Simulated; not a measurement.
# Fe3Se4: a trial structure relaxed, part 2 of 3

Aim: relax Fe3Se4 from this start, structure reported for this formula (C2/m, No. 12), and see where it ends.

DFT PBE, scalar-relativistic, plane waves, PAW. The steps go on from the part before.

### 3 A loose first relaxation

The input, input.yaml:

```yaml
crystal:
  lattice:
    - [6.351846707, -1.7705, 0.0]
    - [6.351846707, 1.7705, 0.0]
    - [-2.8598733499, 0.0, 5.5100261726]
  atoms:
    - { symbol: Fe, position: [0.7571, 0.7571, 0.8002], spin: 2.23 }
    - { symbol: Fe, position: [0.2429, 0.2429, 0.1998], spin: 2.23 }
    - { symbol: Fe, position: [0.5, 0.5, 0.5], spin: 1.92 }
    - { symbol: Se, position: [0.6111, 0.6111, 0.9477] }
    - { symbol: Se, position: [0.3889, 0.3889, 0.0523] }
    - { symbol: Se, position: [0.1377, 0.1377, 0.4747] }
    - { symbol: Se, position: [0.8623, 0.8623, 0.5253] }
basis:
  ecutwfc: 420
kpoints:
  mp_grid: { grid: [6, 6, 4] }
hamiltonian:
  xc: pbe
scf:
  occupations: { method: gaussian, width: 0.1 }
  lower_state_search: "off"
output:
  forces: true
  stress: true
  eigenvalues: true
  populations: true
magnetization:
  spin_polarized: true
relax:
  adjacent_minimum: "off"
  f_tol: 0.04
  max_steps: 70
  cell: { stress_tol: 0.4 }
```

Launch:

```console
$ dft run input.yaml --threads 4 --pin off --max-ram 10240MiB --backend cpu --events-out ev --progress --plain --runs-dir out
```

Log:

```text
Warning: RAYON_NUM_THREADS=4 ignored (pool sized by the plan → 4); use --threads N
Engine: dft, x86_64-unknown-linux-gnu
Pseudopotentials: kind: paw
Pseudopotential: Fe, paw, valence charge 16, recommended cutoff 420 eV (normal), Fe.paw
Pseudopotential: Se, paw, valence charge 16, recommended cutoff 420 eV (normal), Se.paw
Functional definition: PBE
  parameter kappa = 0.804
  parameter beta = 0.06672455060314922
  exchange = pbe_x(kappa = kappa, mu = beta*pi^2/3)
  correlation = pbe_c(beta = beta)
Crystal: 7 atoms, lattice volume = 123.931 Å³
Basis set: ecut = 420 eV, 2397 PW (Γ), exchange–correlation on 90×90×90 points (8 copies of the dense FFT grid, shifted against one another)
Bands: 72, of which v1, the nominal top of the filled ones, is band 56 counted from 1 (55 counted from 0)
Symmetry: 4 space group operations
Space group: C2/m (ITA 12), of the structure as read, at distance tolerance 5.0e-5 Å
Magnetic group: BNS 12.58 (UNI 65), of the structure as read, at distance tolerance 5.0e-5 Å
k-points: 47 of 144
Non-local potential: Fe, projectors of the file, l = 0: 3, l = 1: 2, l = 2: 3, l = 3: 1
Non-local potential: Se, projectors of the file, l = 0: 2, l = 1: 2, l = 2: 3, l = 3: 1
PAW form: soft (Blöchl's): semilocal exchange-correlation on the pseudo side does not see the compensation charge
PAW one-centre angular grid: Fe, 590 points (default); XC on 64 Gauss nodes
PAW one-centre angular grid: Se, 590 points (default); XC on 64 Gauss nodes
Initial density: superposition of atomic densities (chi_scale 0.1, normalization cell, long waves kept (reshape's long-wave potential 0.03 eV rms))
Starting moments: Σ|m| = 6.38 μB on 3 of 7 sites
Initial wavefunctions: pseudopotential atomic-orbital guess
Functional: x = pbe(κ = 0.804, μ = 0.2195149727645171), c = pbe(β = 0.06672455060314922)
SCF iter   1: F=—  HF=-35328.953108 eV  |F-HF|=—  |Δ(HF+E_count)|=         —  Δρ=1.99e-1 (↑7.04e-2 ↓1.99e-1)  dr2=1.15e2  dr2_m=5.64e0  M=2.132 μB ∫|m|=2.798 μB  β_m=0.30  ethr=3.10e-3  ⟨swp⟩=5.1  Hψ=21966  notcnv=0  defer=41
preconditioner: auto → Kerker (q_TF=auto, 2.683 Å⁻¹)  [metal: Δε(μ)=0.012 eV  Ē_g=9.311 eV  σ=0.100 eV  W_gap=0.07  n_scr=38 (ndim 8)  ℏωp=23.1 eV  f_vac=0.010  D(μ)=4.82/eV (n_scr^D=38)]
spin=Collinear: Kerker preconditioning applied to the charge; magnetization (m = ρ↑ − ρ↓) channel mixes plain (no charge-response kernel on spin).
SCF iter   2: F=—  HF=-35322.531617 eV  |F-HF|=—  |Δ(HF+E_count)|=    6.42e0  Δρ=8.38e-2 (↑7.80e-2 ↓8.38e-2)  dr2=1.85e1  dr2_m=1.70e-1  M=5.438 μB ∫|m|=5.661 μB  β_m=1.00  ethr=3.10e-3  ⟨swp⟩=3.6  Hψ=15270  notcnv=0  defer=832
SCF iter   3: F=—  HF=-35319.798084 eV  |F-HF|=—  |Δ(HF+E_count)|=    2.73e0  Δρ=2.67e-2 (↑2.56e-2 ↓2.67e-2)  dr2=3.08e0  dr2_m=2.57e-2  M=4.923 μB ∫|m|=5.456 μB  β_m=0.30  ethr=3.10e-3  ⟨swp⟩=3.0  Hψ=14214  notcnv=0  defer=738
SCF iter   4: F=—  HF=-35319.734348 eV  |F-HF|=—  |Δ(HF+E_count)|=   6.37e-2  Δρ=6.35e-2 (↑2.53e-2 ↓6.35e-2)  dr2=1.36e1  dr2_m=5.34e-1  M=4.697 μB ∫|m|=5.204 μB  β_m=0.30  ethr=2.75e-3  ⟨swp⟩=2.7  Hψ=9604  notcnv=0  defer=776
SCF iter   5: F=—  HF=-35319.446169 eV  |F-HF|=—  |Δ(HF+E_count)|=   2.88e-1  Δρ=2.38e-2 (↑2.30e-2 ↓2.38e-2)  dr2=2.66e0  dr2_m=3.11e-2  M=4.746 μB ∫|m|=5.323 μB  β_m=0.30  ethr=2.75e-3  ⟨swp⟩=3.0  Hψ=11872  notcnv=0  defer=776
SCF iter   6: F=—  HF=-35319.201293 eV  |F-HF|=—  |Δ(HF+E_count)|=   2.45e-1  Δρ=2.38e-2 (↑6.83e-3 ↓2.38e-2)  dr2=8.93e-1  dr2_m=1.61e-1  M=5.436 μB ∫|m|=5.859 μB  β_m=1.00  ethr=2.38e-3  ⟨swp⟩=2.8  Hψ=9456  notcnv=0  defer=794
SCF iter   7: F=—  HF=-35319.096794 eV  |F-HF|=—  |Δ(HF+E_count)|=   1.04e-1  Δρ=6.52e-3 (↑3.54e-3 ↓6.52e-3)  dr2=1.29e-1  dr2_m=7.30e-3  M=5.294 μB ∫|m|=5.806 μB  β_m=0.30  ethr=7.97e-4  ⟨swp⟩=2.0  Hψ=7527  notcnv=0  defer=794
SCF iter   8: F=—  HF=-35319.121356 eV  |F-HF|=—  |Δ(HF+E_count)|=   2.46e-2  Δρ=5.08e-3 (↑2.23e-3 ↓5.08e-3)  dr2=5.33e-2  dr2_m=5.83e-3  M=5.401 μB ∫|m|=5.906 μB  β_m=0.30  ethr=1.16e-4  ⟨swp⟩=2.1  Hψ=8115  notcnv=0  defer=753
SCF iter   9: F=—  HF=-35319.141810 eV  |F-HF|=—  |Δ(HF+E_count)|=   2.05e-2  Δρ=3.34e-3 (↑3.34e-3 ↓2.18e-3)  dr2=3.58e-2  dr2_m=1.39e-3  M=5.349 μB ∫|m|=5.880 μB  β_m=1.00  ethr=4.75e-5  ⟨swp⟩=2.4  Hψ=9622  notcnv=0  defer=753
SCF iter  10: F=—  HF=-35319.145962 eV  |F-HF|=—  |Δ(HF+E_count)|=   4.15e-3  Δρ=2.37e-3 (↑2.37e-3 ↓1.01e-3)  dr2=5.03e-3  dr2_m=2.74e-3  M=5.405 μB ∫|m|=5.940 μB  β_m=1.00  ethr=3.20e-5  ⟨swp⟩=1.4  Hψ=6078  notcnv=0  defer=753
SCF iter  11: F=—  HF=-35319.149940 eV  |F-HF|=—  |Δ(HF+E_count)|=   3.98e-3  Δρ=2.71e-3 (↑1.17e-3 ↓2.71e-3)  dr2=3.92e-3  dr2_m=3.97e-3  M=5.495 μB ∫|m|=6.018 μB  β_m=1.00  ethr=4.49e-6  ⟨swp⟩=2.3  Hψ=8588  notcnv=0  defer=753
SCF iter  12: F=—  HF=-35319.153470 eV  |F-HF|=—  |Δ(HF+E_count)|=   3.53e-3  Δρ=2.04e-3 (↑5.93e-4 ↓2.04e-3)  dr2=4.01e-3  dr2_m=1.68e-3  M=5.544 μB ∫|m|=6.068 μB  β_m=1.00  ethr=3.50e-6  ⟨swp⟩=1.7  Hψ=6472  notcnv=0  defer=753
SCF iter  13: F=—  HF=-35319.156675 eV  |F-HF|=—  |Δ(HF+E_count)|=   3.21e-3  Δρ=8.78e-4 (↑5.33e-4 ↓8.78e-4)  dr2=2.67e-4  dr2_m=4.65e-4  M=5.568 μB ∫|m|=6.095 μB  β_m=1.00  ethr=3.50e-6  ⟨swp⟩=1.5  Hψ=6547  notcnv=0  defer=753
SCF iter  14: F=—  HF=-35319.159849 eV  |F-HF|=—  |Δ(HF+E_count)|=   3.17e-3  Δρ=8.61e-4 (↑8.61e-4 ↓3.05e-4)  dr2=9.28e-4  dr2_m=2.62e-4  M=5.584 μB ∫|m|=6.116 μB  β_m=0.30  ethr=2.38e-7  ⟨swp⟩=2.0  Hψ=11390  notcnv=0  defer=750
Mixer restart at iter 14: flushing history
spin-set hold released at iteration 14 (site moments contracting): the magnetisation degrees of freedom join the quasi-Newton model from the next iteration; the mixer history was flushed
SCF iter  15: F=—  HF=-35319.162536 eV  |F-HF|=—  |Δ(HF+E_count)|=   2.69e-3  Δρ=1.52e-3 (↑9.77e-4 ↓1.52e-3)  dr2=1.76e-3  dr2_m=1.54e-3  M=5.618 μB ∫|m|=6.148 μB  β_m=0.65  ethr=2.38e-7  ⟨swp⟩=2.2  Hψ=11217  notcnv=0  defer=750
SCF iter  16: F=—  HF=-35319.167266 eV  |F-HF|=—  |Δ(HF+E_count)|=   4.73e-3  Δρ=3.61e-3 (↑2.81e-3 ↓3.61e-3)  dr2=5.37e-2  dr2_m=1.86e-3  M=5.650 μB ∫|m|=6.180 μB  β_m=0.44  ethr=2.38e-7  ⟨swp⟩=2.2  Hψ=11480  notcnv=0  defer=750  recentre
SCF iter  17: F=—  HF=-35319.166322 eV  |F-HF|=—  |Δ(HF+E_count)|=   9.44e-4  Δρ=2.91e-3 (↑1.77e-3 ↓2.91e-3)  dr2=1.90e-2  dr2_m=3.15e-3  M=5.667 μB ∫|m|=6.200 μB  β_m=0.16  ethr=2.38e-7  ⟨swp⟩=2.2  Hψ=11989  notcnv=0  defer=740
SCF iter  18: F=—  HF=-35319.166438 eV  |F-HF|=—  |Δ(HF+E_count)|=   1.16e-4  Δρ=1.11e-3 (↑8.03e-4 ↓1.11e-3)  dr2=2.73e-4  dr2_m=1.00e-3  M=5.699 μB ∫|m|=6.230 μB  β_m=0.28  ethr=2.38e-7  ⟨swp⟩=2.0  Hψ=12100  notcnv=0  defer=738
SCF iter  19: F=—  HF=-35319.168156 eV  |F-HF|=—  |Δ(HF+E_count)|=   1.72e-3  Δρ=3.83e-4 (↑3.83e-4 ↓3.62e-4)  dr2=8.10e-5  dr2_m=1.19e-4  M=5.767 μB ∫|m|=6.303 μB  β_m=0.55  ethr=2.38e-7  ⟨swp⟩=2.1  Hψ=11591  notcnv=0  defer=738
SCF iter  20: F=—  HF=-35319.168586 eV  |F-HF|=—  |Δ(HF+E_count)|=   4.31e-4  Δρ=3.17e-4 (↑8.03e-5 ↓3.17e-4)  dr2=1.48e-4  dr2_m=3.73e-5  M=5.818 μB ∫|m|=6.358 μB  β_m=0.78  ethr=7.23e-8  ⟨swp⟩=2.3  Hψ=11548  notcnv=0  defer=738
SCF iter  21: F=—  HF=-35319.168603 eV  |F-HF|=—  |Δ(HF+E_count)|=   1.63e-5  Δρ=3.41e-4 (↑5.74e-5 ↓3.41e-4)  dr2=2.50e-4  dr2_m=2.69e-5  M=5.815 μB ∫|m|=6.355 μB  β_m=0.89  ethr=7.23e-8  ⟨swp⟩=1.5  Hψ=6271  notcnv=0  defer=731
SCF iter  22: F=—  HF=-35319.168605 eV  |F-HF|=—  |Δ(HF+E_count)|=   2.10e-6  Δρ=2.04e-4 (↑5.01e-5 ↓2.04e-4)  dr2=9.12e-5  dr2_m=8.40e-6  M=5.818 μB ∫|m|=6.358 μB  β_m=0.94  ethr=7.23e-8  ⟨swp⟩=2.0  Hψ=6705  notcnv=0  defer=731
SCF iter  23: F=—  HF=-35319.168600 eV  |F-HF|=—  |Δ(HF+E_count)|=   5.32e-6  Δρ=3.75e-5 (↑2.53e-5 ↓3.75e-5)  dr2=3.05e-6  dr2_m=5.20e-7  M=5.818 μB ∫|m|=6.358 μB  β_m=0.96  ethr=7.23e-8  ⟨swp⟩=1.2  Hψ=6109  notcnv=0  defer=731
SCF iter  24: F=—  HF=-35319.168601 eV  |F-HF|=—  |Δ(HF+E_count)|=   1.11e-6  Δρ=7.25e-5 (↑3.16e-5 ↓7.25e-5)  dr2=1.48e-5  dr2_m=5.81e-7  M=5.816 μB ∫|m|=6.356 μB  β_m=0.96  ethr=2.72e-9  ⟨swp⟩=2.0  Hψ=11264  notcnv=0  defer=731
SCF iter  25: F=—  HF=-35319.168600 eV  |F-HF|=—  |Δ(HF+E_count)|=   9.38e-7  Δρ=1.88e-5 (↑5.28e-6 ↓1.88e-5)  dr2=7.08e-7  dr2_m=7.73e-8  M=5.816 μB ∫|m|=6.356 μB  β_m=0.98  ethr=2.72e-9  ⟨swp⟩=2.4  Hψ=8907  notcnv=0  defer=731
SCF iter  26: F=—  HF=-35319.168600 eV  |F-HF|=—  |Δ(HF+E_count)|=   4.04e-8  Δρ=9.93e-6 (↑5.49e-6 ↓9.93e-6)  dr2=3.46e-7  dr2_m=8.77e-9  M=5.816 μB ∫|m|=6.356 μB  β_m=0.88  ethr=6.32e-10  ⟨swp⟩=1.5  Hψ=6538  notcnv=0  defer=731
SCF iter  27: F=—  HF=-35319.168600 eV  |F-HF|=—  |Δ(HF+E_count)|=   5.44e-9  Δρ=6.55e-6 (↑2.46e-6 ↓6.55e-6)  dr2=1.25e-7  dr2_m=5.50e-9  M=5.816 μB ∫|m|=6.356 μB  β_m=0.88  ethr=3.09e-10  ⟨swp⟩=1.6  Hψ=6189  notcnv=0  defer=731
SCF iter  28: F=-35319.168600 eV  HF=-35319.168600 eV  |F-HF|=7.33e-9  |Δ(HF+E_count)|=   1.53e-9  Δρ=1.91e-6 (↑1.09e-6 ↓1.91e-6)  dr2=8.57e-9  dr2_m=5.96e-10  M=5.816 μB ∫|m|=6.356 μB  ethr=8.93e-11  ⟨swp⟩=9.4  Hψ=25952  notcnv=0
SCF 1 converged in 28 iterations: F = -35319.168600 eV  dr2 = 8.57e-9
relax step   1: F+E_penalty+E_count = -35319.16859979 eV  Δ(F+E_penalty+E_count) = +0.000e0 eV  max|allowed force component| = 3.563e-1 eV/Å  Δτ_max = 0.0000 Å  P = -5.175 GPa  Ω = 123.931 Å³  (28 SCF iters, dr2 threshold 1.00e-7 eV, accepted)
[... from here on, the SCF cycles and remarks between the steps are left out ...]
relax step   2: F+E_penalty+E_count = -35319.33401297 eV  Δ(F+E_penalty+E_count) = -1.654e-1 eV  max|allowed force component| = 3.009e-1 eV/Å  Δτ_max = 0.0449 Å  P = -2.049 GPa  Ω = 117.300 Å³  energy of the carried Pulay correction = +1.319e-3 eV  (19 SCF iters, dr2 threshold 7.00e-7 eV, accepted)
relax step   3: F+E_penalty+E_count = -35319.35206354 eV  Δ(F+E_penalty+E_count) = -1.805e-2 eV  max|allowed force component| = 1.961e-1 eV/Å  Δτ_max = 0.0543 Å  P = +1.659 GPa  Ω = 112.856 Å³  energy of the carried Pulay correction = +2.244e-3 eV  (19 SCF iters, dr2 threshold 7.00e-7 eV, accepted)
relax step   4: F+E_penalty+E_count = -35319.36249095 eV  Δ(F+E_penalty+E_count) = -1.043e-2 eV  max|allowed force component| = 1.680e-1 eV/Å  Δτ_max = 0.0250 Å  P = -0.005 GPa  Ω = 114.226 Å³  energy of the carried Pulay correction = +1.955e-3 eV  (14 SCF iters, dr2 threshold 7.00e-7 eV, accepted)
relax step   5: F+E_penalty+E_count = -35319.36794176 eV  Δ(F+E_penalty+E_count) = -5.451e-3 eV  max|allowed force component| = 1.575e-2 eV/Å  Δτ_max = 0.0225 Å  P = -0.359 GPa  Ω = 114.868 Å³  energy of the carried Pulay correction = +1.821e-3 eV  (15 SCF iters, dr2 threshold 7.00e-7 eV, accepted)
relax step   6: F+E_penalty+E_count = -35319.36877110 eV  Δ(F+E_penalty+E_count) = -8.293e-4 eV  max|allowed force component| = 4.188e-3 eV/Å  Δτ_max = 0.0040 Å  P = +0.004 GPa  Ω = 114.388 Å³  energy of the carried Pulay correction = +1.921e-3 eV  (11 SCF iters, dr2 threshold 7.00e-7 eV, accepted)
relax step   7: F+E_penalty+E_count = -35319.36657487 eV  Δ(F+E_penalty+E_count) = +2.196e-3 eV  max|allowed force component| = 4.195e-3 eV/Å  Δτ_max = 0.0000 Å  P = +0.016 GPa  Ω = 114.388 Å³  stress off target by 5.65e-2 GPa  SCF on the basis re-selected at this cell (its energy is not comparable with the rows above)  (10 SCF iters)
basis re-selected at this cell: Δ(F+E_penalty+E_count) = +2.196e-3 eV, ΔP = +0.012 GPa vs the last step (what re-selecting the basis moved, of the pressure what is left beyond the Pulay correction that the steps carried, after the strain that the cell walked since its last selection, with what the two solves' SCF thresholds leave and, on support functions, any second-order correction that the steps lacked; it is no measure of the basis error at this ecutwfc). This SCF's stress stands 5.65e-2 GPa from its target on what of the cell is left free (relax.cell.stress_tol is 4.00e-1 GPa) and its largest allowed force component is 4.19e-3 eV/Å (relax.f_tol is 4.00e-2 eV/Å): within both
SCF converged after 10 iterations
Magnetization: 4.4618 μB (58.2309 up, 53.7691 down)
Absolute magnetization: 4.8821 μB (∫|ρ↑−ρ↓|, with the PAW one-centre terms)
Spin contamination: 0.1708 ħ² per cell (⟨S²⟩ above its minimum at these occupations)
Per-site moments (μB) at R_I (Å): [(1.8144928001104945, 0.9749033185104397), (1.8144928001104943, 0.9749033185104397), (0.7850461172729168, 0.9897074916451395), (-0.024904028277539642, 0.9749033185104397), (-0.024904028277538903, 0.9749033185104397), (0.0020457082863408345, 1.0068734198144091), (0.0020457082863407465, 1.00687341981441)]
Free energy (F): -35319.366575 eV
Harris-Foulkes:  -35319.366575 eV  (|F-HF|=2.72e-9)
Internal energy: -35319.339686 eV  (E = F + TS)
E sigma→0 (E₀):  -35319.353130 eV
Entropy (-TS):   -0.026889 eV (-3.841 meV/atom)
Fermi energy:    13.824149 eV
--- Per-component energies (eV) ---
  E_band       = -2097.628249
  E_kinetic    = 1530.851298
  E_local      = -16179.915809  (includes V_loc(G=0)·N_el)
  E_nonlocal   = -1716.441605
  E_hartree    = 7574.091375
  E_xc         = -770.908040
  E_vxc        = -849.155970  (∫ρ·V_xc dr)
  E_paw        = -11750.306464  (= ΣΔE_a)
  E_vpaw       = -31.147728  (= ΣTr[D̂ρ^β])
  E_aug_tail   = 0.000234  (compensation charges beyond the density's cutoff)
  E_ewald      = -14006.710677
  E_smearing   = -0.026889  (= −TS)
  E_closure    = -0.000000  (closes the sum)
  Σ components = -35319.366575   (vs F -35319.366575, Δ=0.00e0)
--- Forces (eV/Å), atoms counted from 1 ---
  atom   1  Fe    -0.00025058     0.00000000    -0.00419492
  atom   2  Fe     0.00025058    -0.00000000     0.00419492
  atom   3  Fe     0.00000000     0.00000000     0.00000000
  atom   4  Se     0.00396138     0.00000000     0.00121667
  atom   5  Se    -0.00396138    -0.00000000    -0.00121667
  atom   6  Se     0.00071300    -0.00000000     0.00145807
  atom   7  Se    -0.00071300     0.00000000    -0.00145807
  max |Σ_I F_I| component: 2.17e-19 eV/Å
--- Stress (GPa, compression-positive) ---
       -0.032625      -0.000000      -0.031018
       -0.000000       0.056484      -0.000000
       -0.031019      -0.000000       0.024761
  P = ⅓ Tr σ = 0.0162 GPa (0.162 kbar)
--- Band table (eV; the first three rows and the last of 94) ---
  k-point 0 ↑: bands = ["-74.2857", "-74.2831", "-73.4092", "-40.5287", "-40.5187", "-40.3450", "-40.3441", "-40.2342", "-40.2126", "-39.7326", "-39.4904", "-39.2968", "-34.6050", "-34.6000", "-34.5959", "-34.5950", "-34.5942", "-34.5934", "-34.5869", "-34.5859", "-34.5859", "-34.5858", "-34.5808", "-34.5758", "-34.5754", "-34.5749", "-34.5625", "-34.5622", "-34.5611", "-34.5602", "-34.5583", "-34.5559", "-1.8775", "0.1343", "0.2291", "0.4893", "6.4271", "6.8629", "7.1806", "9.5060", "9.6804", "9.8603", "9.9117", "10.3513", "10.6549", "11.2345", "11.3305", "11.5610", "11.6264", "11.9566", "12.0240", "12.1918", "12.3525", "12.7991", "13.3879", "13.7013", "13.7780", "13.8326", "13.9913", "14.4573", "14.9723", "15.6843", "15.6947", "18.0527", "18.4478", "18.7806", "18.9107", "20.4525", "20.9699", "21.9409", "22.0625", "24.0069"]
[... 3 lines left out ...]
--- Relaxed structure (6 steps of the walk, 6 accepted, 1 SCFs on fresh bases) ---
  F+E_penalty+E_count = -35319.36657487 eV   max|allowed force component| = 4.195e-3 eV/Å   (the final SCF, on the basis selected at the relaxed cell)
  cell:  # Å, volume = 114.3883 Å³
    - [6.143202657030051, -1.7125179810765654, 0.022618010310002656]
    - [6.143202657030051, 1.7125179810765654, 0.022618010310002656]
    - [-2.746312456481463, 0.0, 5.426417523124929]
  atoms:
    - { symbol: Fe, position: [0.7610932712173701, 0.7610932712173701, 0.8094872469711627] }
    - { symbol: Fe, position: [0.2389067287826297, 0.2389067287826297, 0.19051275302883708] }
    - { symbol: Fe, position: [0.5, 0.5, 0.49999999999999994] }
    - { symbol: Se, position: [0.606878475441633, 0.606878475441633, 0.9408560396299077] }
    - { symbol: Se, position: [0.393121524558367, 0.393121524558367, 0.059143960370092195] }
    - { symbol: Se, position: [0.13648354492367107, 0.13648354492367107, 0.4785362032283078] }
    - { symbol: Se, position: [0.8635164550763288, 0.8635164550763288, 0.5214637967716921] }
--- Löwdin populations: 7 sites ---
  site symbol       q [e]    m [muB]
     0     Fe     15.4982     1.8547
     1     Fe     15.4982     1.8547
     2     Fe     15.6136     0.8060
     3     Se     16.1340    -0.0197
     4     Se     16.1340    -0.0197
     5     Se     16.2363     0.0191
     6     Se     16.2363     0.0191
  spilling = 0.005799 (of n_electrons = 112.000000)
```

Wall time 2.8 min (4 threads of Intel Xeon Platinum 8488C (Sapphire Rapids), shared host); peak memory 1 GiB.

Step by step:

```csv
step,E - E(step 1) (eV/cell),largest force component (eV/Å),pressure (GPa),volume (Å³)
1,0.0000,0.3563,-5.18,123.93
2,-0.1654,0.3009,-2.05,117.30
3,-0.1835,0.1961,1.66,112.86
4,-0.1939,0.1680,-0.01,114.23
5,-0.1993,0.0158,-0.36,114.87
6,-0.2002,0.0042,0.00,114.39
7,-0.1980,0.0042,0.02,114.39
```

Step 1 is the start. Step 7 repeats the geometry before it on a plane-wave basis chosen anew for that cell, so its energy need not be comparable with the rows above.

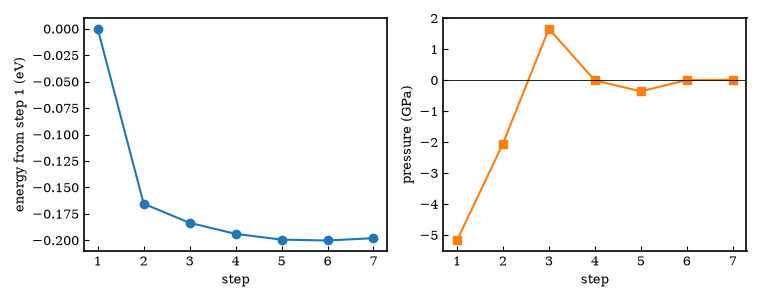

Energy and pressure along the relaxation.

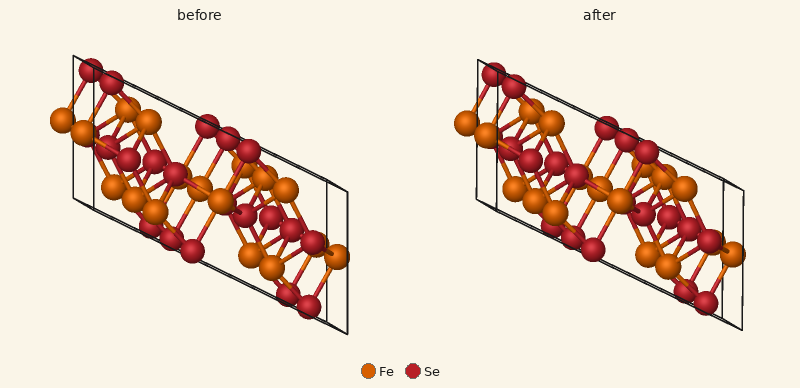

Before and after, at one scale.

Lengths and angles in the start's conventional setting:

|  | before | after | change |
| --- | --- | --- | --- |
| a (Å) | 12.704 | 12.286 | -3.3 % |
| b (Å) | 3.541 | 3.425 | -3.3 % |
| c (Å) | 6.208 | 6.082 | -2.0 % |
| β (°) | 117.43 | 116.63 | -0.7 % |
| volume (Å³/atom) | 17.70 | 16.34 | -7.7 % |
| shortest distance (Å) | 2.417 | 2.363 | -2.2 % |
| space group (0.01 Å) | C2/m | C2/m | same |

The run keeps the 4 symmetry operations of the start, so it could not have lowered the symmetry.

Per atom:

| atom | moment in the atom's sphere (μB) | Löwdin electrons |
| --- | --- | --- |
| Fe1 | 1.81 | 15.50 |
| Fe2 | 1.81 | 15.50 |
| Fe3 | 0.79 | 15.61 |
| Se4 | -0.02 | 16.13 |
| Se5 | -0.02 | 16.13 |
| Se6 | 0.00 | 16.24 |
| Se7 | 0.00 | 16.24 |

The Löwdin counts miss 0.65 of the 112 electrons, which the atomic orbitals do not span, so they are no charges.

(Continued in part 3 of 3.)
